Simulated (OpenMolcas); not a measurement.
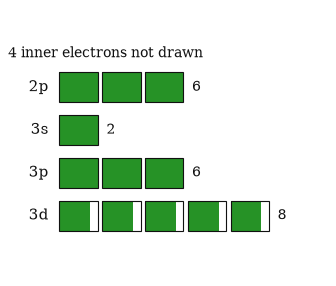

Figure 1. The outer shells of the leading configuration of the lowest level: a box for each of the 2l + 1 orbitals, shaded by the share of the shell that is filled, with the electron count at the right.

**Run report: Cu³⁺, multiconfigurational calculation**

System: Cu³⁺, among 5 point charges of −2.6 e at 2 Å, trigonal bipyramid (D3h), axial distortion 1.08, whose field is part of the energies.
Method: state-averaged SS-CASPT2, IPEA shift 0.25, imaginary shift 0.1 hartree, closed shells 3s 3p correlated, active space 8 electrons in the shell 3d, basis ANO-RCC-VDZP, DKH2 scalar Hamiltonian, spin-orbit coupling by RASSI with atomic mean-field integrals (OpenMolcas).

### Input
```
&GATEWAY
Coord
1

Cu 0.0 0.0 0.0
Basis=ANO-RCC-VDZP
Group=NoSym
NoMove
AngMom=0.0 0.0 0.0
AMFI
XField
5 Angstrom 0
2.000000 0.000000 0.000000 -2.600000
-1.000000 1.732051 0.000000 -2.600000
-1.000000 -1.732051 0.000000 -2.600000
0.000000 0.000000 2.160000 -2.600000
0.000000 0.000000 -2.160000 -2.600000
&SEWARD
&RASSCF
FileOrb=start.orb
Symmetry=1
Spin=3
nActEl=8 0 0
Inactive=9
Ras2=5
CIRoot=10 10 1
SDav=10
CIMx=300
Iter=120 100
PrWF=0.3
OrbListing=Nothing
MaxOrb=0
>>> COPY $Project.JobIph JOB001
&RASSCF
FileOrb=start.orb
Symmetry=1
Spin=1
nActEl=8 0 0
Inactive=9
Ras2=5
CIRoot=15 15 1
SDav=15
CIMx=300
Iter=120 100
PrWF=0.3
OrbListing=Nothing
MaxOrb=0
>>> COPY $Project.JobIph JOB002
&RASSI
NrOfJobIphs=2 10 15
1 2 3 4 5 6 7 8 9 10
1 2 3 4 5 6 7 8 9 10 11 12 13 14 15
IphNames
JOB001
JOB002
EJob
SpinOrbit
DIPRint=1.0
SOCoupling=1000.0
Subsets=2
Property=9
'ANGMOM' 1 'ANGMOM' 2 'ANGMOM' 3 'MLTPL  1' 1 'MLTPL  1' 2 'MLTPL  1' 3
'AMFI' 1 'AMFI' 2 'AMFI' 3
SOProperty=3
'ANGMOM' 1 'ANGMOM' 2 'ANGMOM' 3
>>> COPY JOB001 $Project.JobIph
&CASPT2
Multistate=10 1 2 3 4 5 6 7 8 9 10
NoMult
Frozen=5
IPEA=0.25
Imaginary=0.1
MaxIter=60
WThr=0.0 0.3 0.05
PrWF=0.5
NoMix
>>> COPY JOB002 $Project.JobIph
&CASPT2
Multistate=15 1 2 3 4 5 6 7 8 9 10 11 12 13 14 15
NoMult
Frozen=5
IPEA=0.25
Imaginary=0.1
MaxIter=60
WThr=0.0 0.3 0.05
PrWF=0.5
NoMix
```

The file start.orb holds starting orbitals from an earlier step. A driver script formed the levels outside the program, from RASSI's spin-orbit matrix and the CASPT2 energies (for multi-state variants, the effective Hamiltonian), averaged over the components of each term or state. The log and the time are those of the CASPT2 step.

Hardware: 1 thread of Arm Neoverse V1, 24 GiB of memory available, shared host.

Run as:
```bash
OMP_NUM_THREADS=1 MOLCAS_MEM=1689 MOLCAS_PROJECT=a pymolcas a.inp > a.log  # once for each step of the input, in one work folder
```

### The program's output (extracts)
```
--- CASPT2 ---
Orbital specifications:
      -----------------------

      Symmetry species                           1
                                                 a
      Frozen orbitals                            5
      Inactive orbitals                          4
      Active orbitals                            5
      Secondary orbitals                        20
      Deleted orbitals                           0
      Number of basis functions                 34
Type of calculation                        SS-CASPT2
      Fock operator                              state-specific
      IPEA shift                                 0.25
      Real shift                                 0.00
      Imaginary shift                            0.10
      The input orbitals will be transformed to quasi-canonical
Reference energy:       -1660.9387395695
      E2 (Non-variational):      -0.4170618574
      Shift correction:          -0.0000788393
      E2 (Variational):          -0.4171406968
      Total energy:           -1661.3558802663
      Residual norm:              0.0000002297
      Reference weight:           0.95006
      Contributions to the CASPT2 correlation energy
      Active & Virtual Only:         -0.2023066888
      One Inactive Excited:          -0.1655769073
      Two Inactive Excited:          -0.0491782613
Reference energy:       -1660.9387395683
      E2 (Non-variational):      -0.4173413560
      Shift correction:          -0.0000790687
      E2 (Variational):          -0.4174204246
      Total energy:           -1661.3561599929
      Residual norm:              0.0000002435
      Reference weight:           0.94998
      Contributions to the CASPT2 correlation energy
      Active & Virtual Only:         -0.2023748984
      One Inactive Excited:          -0.1657718208
      Two Inactive Excited:          -0.0491946368
::    CASPT2 Root  1     Total energy:  -1661.35588027
::    CASPT2 Root  2     Total energy:  -1661.35615999
::    CASPT2 Root  3     Total energy:  -1661.35035145
::    CASPT2 Root  4     Total energy:  -1661.35035174
::    CASPT2 Root  5     Total energy:  -1661.34576110
::    CASPT2 Root  6     Total energy:  -1661.34574995
::    CASPT2 Root  7     Total energy:  -1661.34237178
::    CASPT2 Root  8     Total energy:  -1661.26290593
::    CASPT2 Root  9     Total energy:  -1661.26290562
::    CASPT2 Root 10     Total energy:  -1661.25722724
--- CASPT2 ---
Orbital specifications:
      -----------------------

      Symmetry species                           1
                                                 a
      Frozen orbitals                            5
      Inactive orbitals                          4
      Active orbitals                            5
      Secondary orbitals                        20
      Deleted orbitals                           0
      Number of basis functions                 34
Type of calculation                        SS-CASPT2
      Fock operator                              state-specific
      IPEA shift                                 0.25
      Real shift                                 0.00
      Imaginary shift                            0.10
      The input orbitals will be transformed to quasi-canonical
Reference energy:       -1660.8520079579
      E2 (Non-variational):      -0.4333256232
      Shift correction:          -0.0000849617
      E2 (Variational):          -0.4334105850
      Total energy:           -1661.2854185428
      Residual norm:              0.0000001075
      Reference weight:           0.94711
      Contributions to the CASPT2 correlation energy
      Active & Virtual Only:         -0.2086178868
      One Inactive Excited:          -0.1677048418
      Two Inactive Excited:          -0.0570028946
Reference energy:       -1660.8504607467
      E2 (Non-variational):      -0.4335331921
      Shift correction:          -0.0000852822
      E2 (Variational):          -0.4336184743
      Total energy:           -1661.2840792210
      Residual norm:              0.0000000784
      Reference weight:           0.94705
      Contributions to the CASPT2 correlation energy
      Active & Virtual Only:         -0.2086038898
      One Inactive Excited:          -0.1677320417
      Two Inactive Excited:          -0.0571972606
::    CASPT2 Root  1     Total energy:  -1661.28541854
::    CASPT2 Root  2     Total energy:  -1661.28407922
::    CASPT2 Root  3     Total energy:  -1661.28406953
::    CASPT2 Root  4     Total energy:  -1661.27846644
::    CASPT2 Root  5     Total energy:  -1661.27846666
::    CASPT2 Root  6     Total energy:  -1661.23479450
::    CASPT2 Root  7     Total energy:  -1661.23169876
::    CASPT2 Root  8     Total energy:  -1661.23169931
::    CASPT2 Root  9     Total energy:  -1661.22776745
::    CASPT2 Root 10     Total energy:  -1661.22789051
::    CASPT2 Root 11     Total energy:  -1661.22369108
::    CASPT2 Root 12     Total energy:  -1661.22383181
::    CASPT2 Root 13     Total energy:  -1661.22528461
::    CASPT2 Root 14     Total energy:  -1661.22524386
::    CASPT2 Root 15     Total energy:  -1661.07298072
```

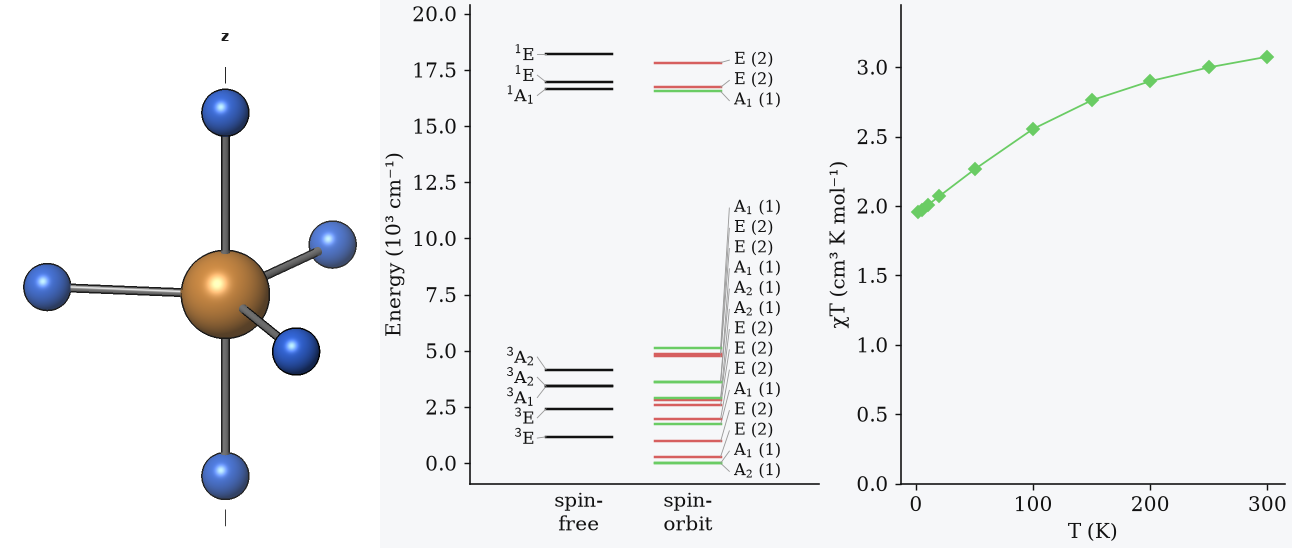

Figure 2. Cu³⁺ (3d⁸) among 5 point charges of −2.6 e at 2 Å, arranged as: trigonal bipyramid (D3h), axial distortion 1.08, with its levels and susceptibility. Labels give the representation in O, Td, D4 or D3 as the site allows (double group for half-integer spin) where it could be assigned and, in brackets, the degeneracy; spin-free states, where drawn, share the zero of the spin-orbit levels. Powder susceptibility by Van Vleck's formula. The ground level is A₂, non-degenerate, 100 % from states of spin multiplicity 3. The next level lies only 0.13 cm⁻¹ higher, so the two form a quasi-doublet; the first real gap is 295 cm⁻¹. The lowest spin-free state is ³E, from the free-ion F term; of the same spin there follow at 1,240 cm⁻¹ (³E), 2,250 cm⁻¹ (³A₁) and 2,250 cm⁻¹ (³A₂) above it. χT is 1.95 cm³ K mol⁻¹ at 2 K and 3.08 at 300 K, an effective moment of 4.96 μB.

### Summary

```
                                 quantity                value
                                  outcome            converged
      energy of the lowest spin-free term  −1661.35602 hartree
    energy of the lowest spin-orbit level  −1661.36136 hartree
                CASPT2 correlation energy      −0.4173 hartree
largest spread among components of a term            61.4 cm⁻¹
                  lowest reference weight                0.943
                                wall time                2.1 s
```

### Remarks

The components of ³E, which symmetry makes degenerate, are split by 61 cm⁻¹ in CASPT2. This is an artefact; the levels of such states rest on averages and are uncertain by about as much. To bear in mind: point charges lack covalency, field too small at true ligand charges.
